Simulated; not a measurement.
Consider KHgF$_{3}$.

Space group Cmmm; the calculation finds a residual pressure of about 8 GPa at this fixed cell.

```
K Hg F
1.0
     6.20000    0.00000    0.00000
     0.00000    6.28000    0.00000
     0.00000    0.00000    4.40500
K Hg F
2 2 6
Direct
  0.00000 0.00000 0.50000
  0.50000 0.50000 0.50000
  0.00000 0.50000 0.00000
  0.50000 0.00000 0.00000
  0.00000 0.50000 0.50000
  0.50000 0.00000 0.50000
  0.25000 0.75000 0.00000
  0.75000 0.25000 0.00000
  0.25000 0.25000 0.00000
  0.75000 0.75000 0.00000
```

Level of theory: DFT PBE, scalar-relativistic, plane waves, PAW.

**Predict the deformation density (crystal less neutral atoms): where will charge gather?**

F–Hg (2.20 Å): Δρ is −0.04 e/Å³ at the midpoint, so little or no bond charge builds up halfway.
- F–K (3.10 Å): Δρ is −0.007 e/Å³ at the midpoint, so little or no bond charge builds up halfway.
- Over the whole cell, outside the masked cores, the largest gain lies at the edge of the masked core of F, and the largest loss, 0.08 e/Å³, lies 1.0 Å from a mercury nucleus and 1.6 Å from a fluorine one.
- In all about 0.22 e an atom is rearranged against the free atoms.
- Bader charges: K +0.91, Hg +1.26 and F −0.72 e.

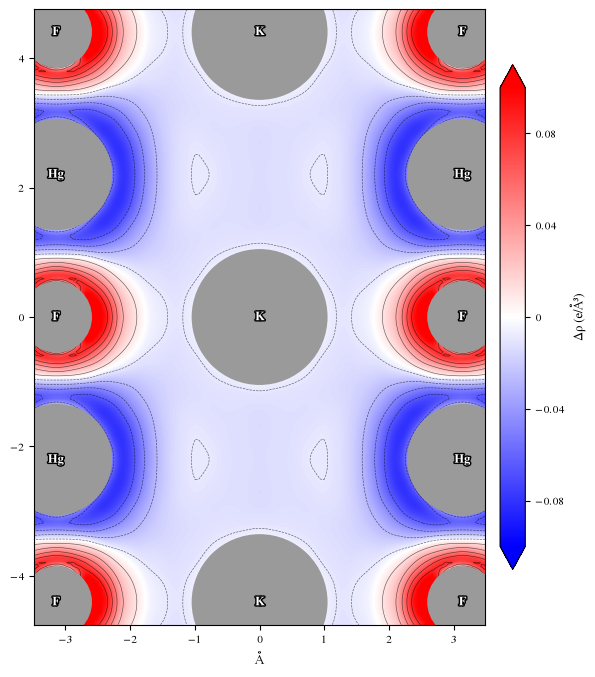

Computed deformation density: a map on the (100) plane of the conventional cell, with grey discs over the atomic cores.

Cores are masked to 1.0 Å (K), 0.9 Å (Hg) and 0.6 Å (F).

Core electrons are frozen (PAW), so the fields are smoothed inside the atomic spheres.

Time and hardware: the run behind this (5 atoms in its input) took 29 s on 2 threads of Arm Neoverse N1, with a peak memory of 0.4 GiB. Command: `dft run input.yaml --threads 2 --pin off --max-ram 4096MiB --backend cpu --events-out ev --progress --plain --runs-dir out`. The host was shared, and the program was a development build.
